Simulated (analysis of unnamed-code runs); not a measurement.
# V_F in MgF₂: formation energy and charge states

An F vacancy (V_F) in MgF₂ (P4₂/mnm), in a supercell of 72 atoms. The energies are PBEsol results of SIESTA. Zero on the horizontal axis is the valence edge.

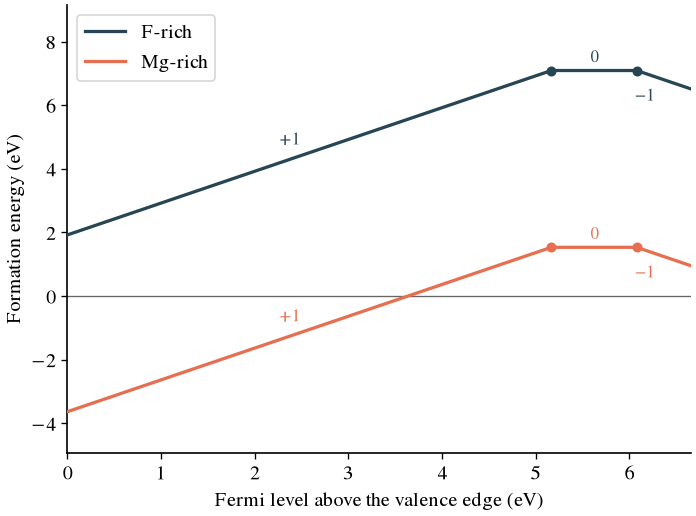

As the Fermi level rises through the gap, the lowest state goes +1 → 0 → −1. The transition levels are ε(+1/0) = 5.17 eV and ε(0/−1) = 6.08 eV above the valence edge. Going from F-rich to Mg-rich conditions lowers all formation energies by 5.56 eV and leaves the transition levels where they are. Under Mg-rich conditions the energy falls below zero for some positions of the Fermi level, where the crystal would take up the defect by itself. Compounds other than the host aren't considered in these limits. Charge states from +1 to −1 were run. The corrections for finite cell size reach 0.39 eV. PBEsol gives a gap of 6.66 eV, probably less than the measured one, and it can misplace deep levels by an eV or more.

Unless a measurement is named, the values are calculated.

Wall times in the study that this comes from, which may hold more runs than are used here (SIESTA, basis DZP), all on 1 thread of Intel Xeon Platinum 8259CL at 2.50GHz (Skylake/Cascade Lake), shared host:

| run | level | formula | atoms | charge | runs | wall time |
| --- | --- | --- | --- | --- | --- | --- |
| SCF | PBEsol | MgF2 | 6 | 0 | 3 | 27 to 54 s each |
| SCF | PBEsol | MgF2 | 72 | 0 | 3 | 1.9 to 6.8 min each |
| relaxation | PBEsol, spin-polarised | Mg24F47 | 71 | 0 | 1 | 25 min |
| relaxation | PBEsol | Mg24F47 | 71 | -1 | 1 | 26 min |
| relaxation | PBEsol | Mg24F47 | 71 | +1 | 1 | 27 min |
| SCF | PBEsol | Mg24F47 | 71 | -1 | 2 | 1.8 to 7.1 min each |
| SCF | PBEsol | Mg24F47 | 71 | +1 | 2 | 1.9 to 6.5 min each |
| SCF | PBEsol, spin-polarised | Mg24F47 | 71 | 0 | 2 | 2.9 to 12 min each |
